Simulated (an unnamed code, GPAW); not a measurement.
# Polarisability and absorbance of two-dimensional TiSe2 (model structure)

Wanted: the polarisability per area and the absorbance of a TiSe2 (model structure) sheet. The structure is a model built here, which may or may not match a known phase. The cell is first relaxed with the unnamed code.

Calculated with GPAW 26.7.0; DFT, PBE, plane-wave PAW (GPAW data sets), scalar-relativistic, RPA, optical limit.

**1. Set-up**

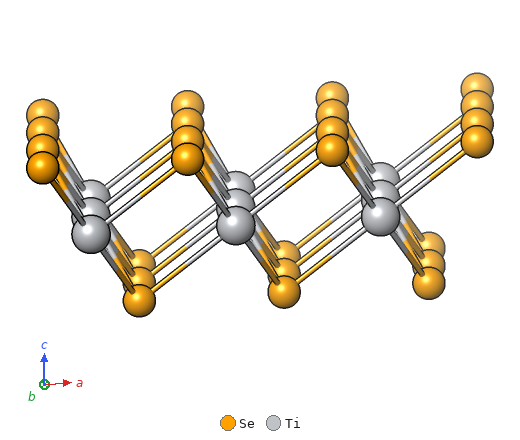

Start, viewed nearly edge on; selenium orange, titanium light grey. 3×3×1 cells are drawn. Bonds to atoms that aren't drawn are left out. Some periodic images of atoms are drawn too.

The cell holds 3 atoms: 2 Se and 1 Ti. Its edges and angles: a = 3.496 Å, b = 3.496 Å, c = 30.123 Å, α = 90.0°, β = 90.0°, γ = 60.0°. All Te replaced by Se in a single layer of TiTe2. Vacuum lies along c. The height across the vacuum is the one that the program set for its solve, not the one typed.

**2. Relaxation**

The structure was built or cut out here, so it is relaxed before any spectrum is computed.

This step: DFT, PBE, plane-wave PAW, default files, scalar-relativistic, relaxation (unnamed code).

Input file input.yaml:

```yaml
crystal:
  lattice:
    - [3.49632385, 0.0, 0.0]
    - [1.74816193, 3.02790528, 0.0]
    - [0.0, 0.0, 19.4153488]
  atoms:
    - { symbol: Se, position: [0.0, 0.0, 0.58141877] }
    - { symbol: Se, position: [0.66666667, 0.66666667, 0.41858123] }
    - { symbol: Ti, position: [0.33333333, 0.33333333, 0.5] }
  periodic: [true, true, false]
kpoints:
  mp_grid: { grid: [7, 7, 1] }
scf:
  occupations: { method: fermi_dirac, width: 0.05 }
hamiltonian:
  xc: pbe
output:
  forces: true
  stress: true
relax:
  f_tol: 0.02
  max_steps: 50
  cell: {}
```

The run is started by

```bash
dft run input.yaml --threads 1 --pin off --max-ram 4096MiB --backend cpu --events-out ev --progress --plain --runs-dir out
```

Numbers of over 12 decimals in the logs are rounded to 6 here.

The program printed:

```text
Warning: crystal.periodic: the lattice vector that does not repeat stood 0.000° off the slab's normal, 19.415 Å along it as the deck builds it. The run solves the slab on a vector along the normal, 30.123 Å long, with every atom where it was (on the deck's vector they left 16.25 Å outside them, and the widest stretch free of ions among them is 1.58 Å). A fractional position that the run reports is one of the run's ce [...]
crystal.periodic: the lattice vector that does not repeat stood 0.000° off the slab's normal, 19.415 Å along it as the deck builds it. The run solves the slab on a vector along the normal, 30.123 Å long, with every atom where it was (on the deck's vector they left 16.25 Å outside them, and the widest stretch free of ions among them is 1.58 Å). A fractional position that the run reports is one of the run's cell, which [...]
Engine: dft, aarch64-unknown-linux-gnu
Pseudopotentials: kind: paw
Pseudopotential: Se, paw, valence charge 16, recommended cutoff 420 eV (normal), Se.paw
Pseudopotential: Ti, paw, valence charge 12, recommended cutoff 420 eV (normal), Ti.paw
Functional definition: PBE
  parameter kappa = 0.804
  parameter beta = 0.066725
  exchange = pbe_x(kappa = kappa, mu = beta*pi^2/3)
  correlation = pbe_c(beta = beta)
Crystal: 3 atoms, lattice volume = 318.899 Å³
Basis set: ecut = 420 eV, 6203 PW (Γ), exchange–correlation on 48×48×432 points (8 copies of the dense FFT grid, shifted against one another)
Bands: 27, of which v1, the nominal top of the filled ones, is band 22 counted from 1 (21 counted from 0)
Symmetry: 12 space group operations
Space group: P-3m1 (ITA 164), of the structure as read, at distance tolerance 6.8e-5 Å
k-points: 8 of 49
Non-local potential: Se, projectors of the file, l = 0: 2, l = 1: 2, l = 2: 3, l = 3: 1
Non-local potential: Ti, projectors of the file, l = 0: 3, l = 1: 2, l = 2: 3, l = 3: 1
PAW form: soft (Blöchl's): semilocal exchange-correlation on the pseudo side does not see the compensation charge
PAW one-centre angular grid: Se, 590 points (default); XC on 64 Gauss nodes
PAW one-centre angular grid: Ti, 590 points (default); XC on 64 Gauss nodes
Initial density: superposition of atomic densities (neutral atoms: chi_scale 0, normalization atom), corrected by the library's trained network
Initial wavefunctions: pseudopotential atomic-orbital guess
Functional: x = pbe(κ = 0.804, μ = 0.219515), c = pbe(β = 0.066725)
SCF iter   1: F=—  HF=-13441.184046 eV  |F-HF|=—  |Δ(HF+E_count)|=         —  Δρ=9.07e-4  dr2=3.78e-3  ethr=1.77e-3  ⟨swp⟩=11.2  Hψ=1222  notcnv=0
preconditioner: auto → LDOS  [insulator: Δε(μ)=0.285 eV  Ē_g=7.073 eV  σ=0.050 eV  W_gap=0.66  n_scr=18 (ndim 8)  ℏωp=8.3 eV  f_vac=0.771  D(μ)=1.15/eV (n_scr^D=6)  ε∞_Penn≈2.4  β→1.0]
SCF iter   2: F=—  HF=-13441.182479 eV  |F-HF|=—  |Δ(HF+E_count)|=   1.57e-3  Δρ=8.94e-4  dr2=4.49e-3  ethr=8.59e-6  ⟨swp⟩=3.6  Hψ=611  notcnv=0
SCF iter   3: F=—  HF=-13441.182191 eV  |F-HF|=—  |Δ(HF+E_count)|=   2.88e-4  Δρ=3.61e-4  dr2=8.67e-4  ethr=8.59e-6  ⟨swp⟩=2.4  Hψ=343  notcnv=0
SCF iter   4: F=—  HF=-13441.182107 eV  |F-HF|=—  |Δ(HF+E_count)|=   8.35e-5  Δρ=1.07e-4  dr2=6.41e-5  ethr=1.97e-6  ⟨swp⟩=1.6  Hψ=249  notcnv=0
SCF iter   5: F=—  HF=-13441.182181 eV  |F-HF|=—  |Δ(HF+E_count)|=   7.32e-5  Δρ=1.02e-5  dr2=3.34e-7  ethr=1.46e-7  ⟨swp⟩=2.5  Hψ=295  notcnv=0
SCF iter   6: F=-13441.182181 eV  HF=-13441.182181 eV  |F-HF|=1.14e-8  |Δ(HF+E_count)|=   7.00e-7  Δρ=3.80e-6  dr2=4.13e-8  ethr=2.27e-10  ⟨swp⟩=7.6  Hψ=975  notcnv=0
SCF 1 converged in 6 iterations: F = -13441.182181 eV  dr2 = 4.13e-8
  greatest PAW one-centre occupation: 1.000 electrons in one spin orbital (limit 2), on the Se atom at site 1 (counted from 0), in its partial waves of l = 2
relax step   1: F+E_penalty+E_count = -13441.18218140 eV  Δ(F+E_penalty+E_count) = +0.000e0 eV  max|allowed force component| = 1.619e-1 eV/Å  Δτ_max = 0.0000 Å  P = +0.722 N/m  Ω = 318.899 Å³  fix = [c, alpha, beta]  reactions: c +0.000 N/m  (6 SCF iters, dr2 threshold 1.00e-7 eV, accepted)
Crystal: 3 atoms, lattice volume = 327.591 Å³
Basis set: ecut = 420 eV, 6347 PW (Γ), exchange–correlation on 48×48×432 points (8 copies of the dense FFT grid, shifted against one another)
Initial density: handed on by an earlier stage of this run
Initial wavefunctions: those handed on with the density
iter 1 solved again at ethr=7.67e-6 eV; its pass at ethr=3.10e-3 eV (dr2=3.38e-3 eV) is discarded
SCF iter   1: F=—  HF=-13441.187989 eV  |F-HF|=—  |Δ(HF+E_count)|=         —  Δρ=1.11e-3  dr2=3.59e-3  ethr=7.67e-6  ⟨swp⟩=3.0  Hψ=1470  notcnv=0
preconditioner: auto → LDOS  [insulator: Δε(μ)=0.471 eV  Ē_g=7.032 eV  σ=0.050 eV  W_gap=0.68  n_scr=18 (ndim 8)  ℏωp=8.2 eV  f_vac=0.776  D(μ)=1.12/eV (n_scr^D=6)  ε∞_Penn≈2.4  β→1.0]
SCF iter   2: F=—  HF=-13441.187838 eV  |F-HF|=—  |Δ(HF+E_count)|=   1.51e-4  Δρ=7.53e-4  dr2=2.27e-3  ethr=7.67e-6  ⟨swp⟩=3.9  Hψ=511  notcnv=0
SCF iter   3: F=—  HF=-13441.187464 eV  |F-HF|=—  |Δ(HF+E_count)|=   3.74e-4  Δρ=3.49e-4  dr2=5.48e-4  ethr=5.15e-6  ⟨swp⟩=3.4  Hψ=505  notcnv=0
SCF iter   4: F=—  HF=-13441.187384 eV  |F-HF|=—  |Δ(HF+E_count)|=   7.97e-5  Δρ=6.54e-5  dr2=2.14e-5  ethr=1.24e-6  ⟨swp⟩=2.2  Hψ=265  notcnv=0
SCF iter   5: F=—  HF=-13441.187465 eV  |F-HF|=—  |Δ(HF+E_count)|=   8.06e-5  Δρ=2.04e-5  dr2=1.97e-6  ethr=4.87e-8  ⟨swp⟩=4.0  Hψ=509  notcnv=0
SCF iter   6: F=-13441.187465 eV  HF=-13441.187465 eV  |F-HF|=2.77e-7  |Δ(HF+E_count)|=   5.53e-7  Δρ=4.37e-6  dr2=5.08e-8  ethr=6.82e-10  ⟨swp⟩=5.1  Hψ=1025  notcnv=0
SCF 2 converged in 6 iterations: F = -13441.187465 eV  dr2 = 5.08e-8
relax step   2: F+E_penalty+E_count = -13441.18746541 eV  Δ(F+E_penalty+E_count) = -5.284e-3 eV  max|allowed force component| = 2.295e-1 eV/Å  Δτ_max = 0.0543 Å  P = +0.319 N/m  Ω = 327.591 Å³  energy of the carried Pulay correction = -1.366e-4 eV  fix = [c, alpha, beta]  reactions: c +0.000 N/m  (6 SCF iters, dr2 threshold 3.00e-7 eV, accepted)
Crystal: 3 atoms, lattice volume = 325.496 Å³
Basis set: ecut = 420 eV, 6335 PW (Γ), exchange–correlation on 48×48×432 points (8 copies of the dense FFT grid, shifted against one another)
iter 1 solved again at ethr=3.44e-6 eV; its pass at ethr=3.10e-3 eV (dr2=1.52e-3 eV) is discarded
SCF iter   1: F=—  HF=-13441.192390 eV  |F-HF|=—  |Δ(HF+E_count)|=         —  Δρ=5.48e-4  dr2=1.48e-3  ethr=3.44e-6  ⟨swp⟩=3.4  Hψ=1340  notcnv=0
preconditioner: auto → LDOS  [insulator: Δε(μ)=0.414 eV  Ē_g=7.032 eV  σ=0.050 eV  W_gap=0.67  n_scr=18 (ndim 8)  ℏωp=8.2 eV  f_vac=0.773  D(μ)=1.12/eV (n_scr^D=6)  ε∞_Penn≈2.4  β→1.0]
SCF iter   2: F=—  HF=-13441.192462 eV  |F-HF|=—  |Δ(HF+E_count)|=   7.19e-5  Δρ=6.34e-4  dr2=2.55e-3  ethr=3.37e-6  ⟨swp⟩=2.0  Hψ=299  notcnv=0
SCF iter   3: F=—  HF=-13441.192220 eV  |F-HF|=—  |Δ(HF+E_count)|=   2.41e-4  Δρ=1.26e-4  dr2=1.03e-4  ethr=3.37e-6  ⟨swp⟩=2.6  Hψ=290  notcnv=0
SCF iter   4: F=—  HF=-13441.192295 eV  |F-HF|=—  |Δ(HF+E_count)|=   7.45e-5  Δρ=1.63e-5  dr2=8.19e-7  ethr=2.35e-7  ⟨swp⟩=3.0  Hψ=329  notcnv=0
SCF iter   5: F=-13441.192296 eV  HF=-13441.192295 eV  |F-HF|=3.31e-7  |Δ(HF+E_count)|=   5.75e-7  Δρ=4.52e-6  dr2=4.68e-8  ethr=6.82e-10  ⟨swp⟩=7.1  Hψ=950  notcnv=0
SCF 3 converged in 5 iterations: F = -13441.192296 eV  dr2 = 4.68e-8
relax step   3: F+E_penalty+E_count = -13441.19229582 eV  Δ(F+E_penalty+E_count) = -4.830e-3 eV  max|allowed force component| = 3.564e-2 eV/Å  Δτ_max = 0.0223 Å  P = +0.195 N/m  Ω = 325.496 Å³  energy of the carried Pulay correction = -1.041e-4 eV  fix = [c, alpha, beta]  reactions: c +0.000 N/m  (5 SCF iters, dr2 threshold 3.00e-7 eV, accepted)
[...]
relax step   4: F+E_penalty+E_count = -13441.19251874 eV  Δ(F+E_penalty+E_count) = -2.229e-4 eV  max|allowed force component| = 2.909e-5 eV/Å  Δτ_max = 0.0015 Å  P = +0.009 N/m  Ω = 326.362 Å³  energy of the carried Pulay correction = -1.175e-4 eV  fix = [c, alpha, beta]  reactions: c +0.000 N/m  (5 SCF iters, dr2 threshold 7.94e-8 eV, accepted)
Initial wavefunctions: pseudopotential atomic-orbital guess (no wavefunctions were taken with the density)
iter 1 solved again at ethr=2.23e-6 eV; its pass at ethr=3.10e-3 eV (dr2=9.80e-4 eV) is discarded
SCF iter   1: F=—  HF=-13441.184424 eV  |F-HF|=—  |Δ(HF+E_count)|=         —  Δρ=2.31e-4  dr2=3.96e-6  ethr=2.23e-6  ⟨swp⟩=4.8  Hψ=1851  notcnv=0
eigensolver tolerance schedule: the retry pair's looser diagonalisation over-reported the residual by 246.53 of it (diagonalisation noise at 0.22 of the residual, at the tolerance the schedule requests for it); recorded, not acted on — ethr = c·dr2/N_el stays at c = 1.0e-1
preconditioner: auto → LDOS  [insulator: Δε(μ)=0.410 eV  Ē_g=7.003 eV  σ=0.050 eV  W_gap=0.67  n_scr=18 (ndim 8)  ℏωp=8.2 eV  f_vac=0.773  D(μ)=1.12/eV (n_scr^D=6)  ε∞_Penn≈2.4  β→1.0]
SCF iter   2: F=—  HF=-13441.192634 eV  |F-HF|=—  |Δ(HF+E_count)|=   8.21e-3  Δρ=8.57e-6  dr2=7.16e-7  ethr=9.00e-9  ⟨swp⟩=5.0  Hψ=543  notcnv=0
SCF iter   3: F=—  HF=-13441.192627 eV  |F-HF|=—  |Δ(HF+E_count)|=   7.39e-6  Δρ=8.96e-6  dr2=3.37e-7  ethr=1.63e-9  ⟨swp⟩=4.0  Hψ=488  notcnv=0
SCF iter   4: F=—  HF=-13441.192634 eV  |F-HF|=—  |Δ(HF+E_count)|=   7.02e-6  Δρ=1.69e-6  dr2=2.89e-8  ethr=7.67e-10  ⟨swp⟩=3.6  Hψ=488  notcnv=0
SCF iter   5: F=—  HF=-13441.192634 eV  |F-HF|=—  |Δ(HF+E_count)|=   7.36e-8  Δρ=7.23e-7  dr2=5.07e-9  ethr=6.57e-11  ⟨swp⟩=2.9  Hψ=314  notcnv=0
SCF iter   6: F=—  HF=-13441.192634 eV  |F-HF|=—  |Δ(HF+E_count)|=   7.42e-8  Δρ=1.66e-7  dr2=1.23e-10  ethr=1.15e-11  ⟨swp⟩=3.0  Hψ=316  notcnv=0
SCF iter   7: F=—  HF=-13441.192634 eV  |F-HF|=—  |Δ(HF+E_count)|=   3.55e-8  Δρ=7.89e-8  dr2=6.12e-11  ethr=1.00e-12  ⟨swp⟩=10.4  Hψ=1334  notcnv=0
SCF iter   8: F=-13441.192634 eV  HF=-13441.192634 eV  |F-HF|=3.93e-9  |Δ(HF+E_count)|=   1.76e-8  Δρ=2.70e-8  dr2=5.59e-12  ethr=1.00e-12  ⟨swp⟩=7.0  Hψ=1122  notcnv=0
SCF 5 converged in 8 iterations: F = -13441.192634 eV  dr2 = 5.59e-12
relax step   5: F+E_penalty+E_count = -13441.19263404 eV  Δ(F+E_penalty+E_count) = -1.153e-4 eV  max|allowed force component| = 8.566e-6 eV/Å  Δτ_max = 0.0000 Å  P = +0.008 N/m  Ω = 326.362 Å³  fix = [c, alpha, beta]  reactions: c +0.000 N/m  stress off target by 8.01e-3 N/m on what of the cell is left free  SCF on the basis re-selected at this cell (its energy is not comparable with the rows above)  (8 SCF iters)
basis re-selected at this cell: Δ(F+E_penalty+E_count) = -1.153e-4 eV, ΔP = -0.001 N/m vs the last step (what re-selecting the basis moved, of the pressure what is left beyond the Pulay correction that the steps carried, after the strain that the cell walked since its last selection, with what the two solves' SCF thresholds leave and, on support functions, any second-order correction that the steps lacked; it is no m [...]
SCF converged after 8 iterations
Free energy (F): -13441.192634 eV
Harris-Foulkes:  -13441.192634 eV  (|F-HF|=3.93e-9)
Internal energy: -13441.184286 eV  (E = F + TS)
E sigma→0 (E₀):  -13441.188460 eV
Entropy (-TS):   -0.008348 eV (-2.783 meV/atom)
Fermi energy:    -5.366426 eV
--- Per-component energies (eV) ---
  E_band       = -1578.309463
  E_kinetic    = 508.372478
  E_local      = -101260.650721  (includes V_loc(G=0)·N_el)
  E_nonlocal   = -1185.241395
  E_hartree    = 50204.427588
  E_xc         = -306.449325
  E_vxc        = -318.975544  (∫ρ·V_xc dr)
  E_paw        = -4868.820806  (= ΣΔE_a)
  E_vpaw       = 269.331944  (= ΣTr[D̂ρ^β])
  E_aug_tail   = -0.001096  (compensation charges beyond the density's cutoff)
  E_ewald      = 43467.178991
  E_smearing   = -0.008348  (= −TS)
  E_closure    = -0.000000  (closes the sum)
  Σ components = -13441.192634   (vs F -13441.192634, Δ=0.00e0)
--- Forces (eV/Å), atoms counted from 1 ---
  atom   1  Se    -0.00000000     0.00000000    -0.00000857
  atom   2  Se     0.00000000    -0.00000000     0.00000857
  atom   3  Ti     0.00000000     0.00000000     0.00000000
  max |Σ_I F_I| component: 4.63e-18 eV/Å
--- 2D stress c σ (N/m, compression-positive) ---
        0.008008       0.000000      -0.000000
        0.000000       0.008008       0.000000
       -0.000000       0.000000       0.000000
  P = ½ c Tr σ = 0.0080 N/m
--- Relaxed structure (4 steps of the walk, 4 accepted, 1 SCFs on fresh bases) ---
  F+E_penalty+E_count = -13441.19263404 eV   max|allowed force component| = 8.566e-6 eV/Å   (the final SCF, on the basis selected at the relaxed cell)
  cell:  # Å, volume = 326.3618 Å³
    - [3.536996, -2.9203325744571424e-9, 0]
    - [1.768498, 3.063128, 0]
    - [0, 0, 30.123095]
  atoms:
    - { symbol: Se, position: [-5.596724263957445e-19, 5.596724263957448e-19, 0.373731] }
    - { symbol: Se, position: [0.666667, 0.666667, 0.270803] }
    - { symbol: Ti, position: [0.333333, 0.333333, 0.322267] }
```

It took 26 s on 1 thread of Arm Neoverse V1, shared host; peak memory 0.5 GiB.

With the open boundary the program solves in a cell lengthened to 30.1 Å along the normal; volumes below are of that cell.

Relaxation path:

| step | energy less that of the first step (eV) | largest force component (eV/Å) | volume (Å³) |
| --- | --- | --- | --- |
| 1 | 0.0000 | 0.1619 | 318.90 |
| 2 | -0.0053 | 0.2295 | 327.59 |
| 3 | -0.0101 | 0.0356 | 325.50 |
| 4 | -0.0103 | 0.0000 | 326.36 |
| 5* | -0.0105 | 0.0000 | 326.36 |

Relaxation steps marked * repeat the geometry before them on a plane-wave basis chosen anew for their cell, so energy and pressure can jump there.

The run keeps the 12 symmetry operations that it works with, so distortions that break them were not tested.

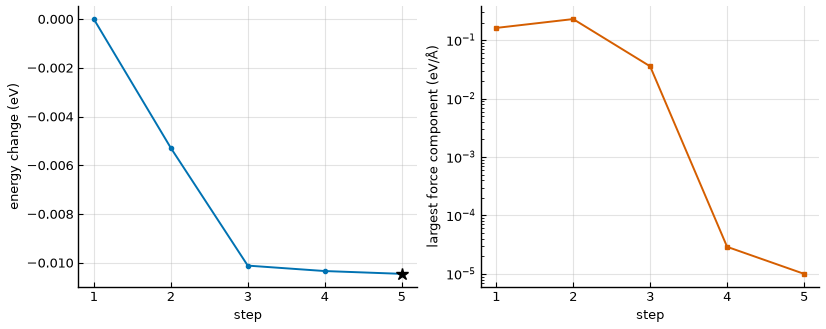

Energy and largest force along the relaxation. Stars mark steps on a basis chosen anew.

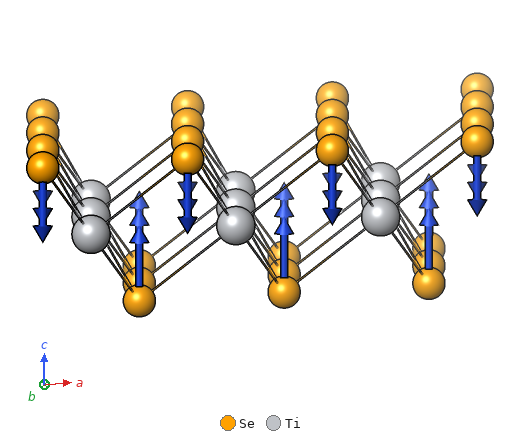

Displacements in the relaxation, exaggerated, measured against the changing cell; the longest in the cell stands for 0.03 Å. Bonds to atoms that aren't drawn are left out. 3×3×1 cells are drawn. Some periodic images of atoms are drawn too.

```
cell as run  before  after  change
      a (Å)   3.496  3.537  +1.2 %
      b (Å)   3.496  3.537  +1.2 %
```

The atoms that moved most (Å, along periodic axes as changes of fractional coordinates times the final cell, across vacuum about the mean position):

```
atom     dx     dy      dz  length
 Se1  0.000  0.000  -0.031   0.031
 Se2  0.000  0.000   0.031   0.031
```

Final coordinates:

```xyz
3
Lattice="3.5370 0.0000 0.0000 1.7685 3.0631 0.0000 0.0000 0.0000 30.1231" Properties=species:S:1:pos:R:3
Se    0.0000    0.0000   11.2579
Se    3.5370    2.0421    8.1574
Ti    1.7685    1.0210    9.7077
```

(Continued in part 2 of 2.)

[Machine, clock and banner lines and Python warnings are left out of the logs.]

[Logs are printed without paths, hosts, clocks, repeated set-up lines and the standing remarks that a program may print on its own settings, such as how far it seeks lower states.]

[Hosts, paths, dates, database ids (printed as entryN), source tags and the programs' standing remarks are cut or masked in the printed files.]
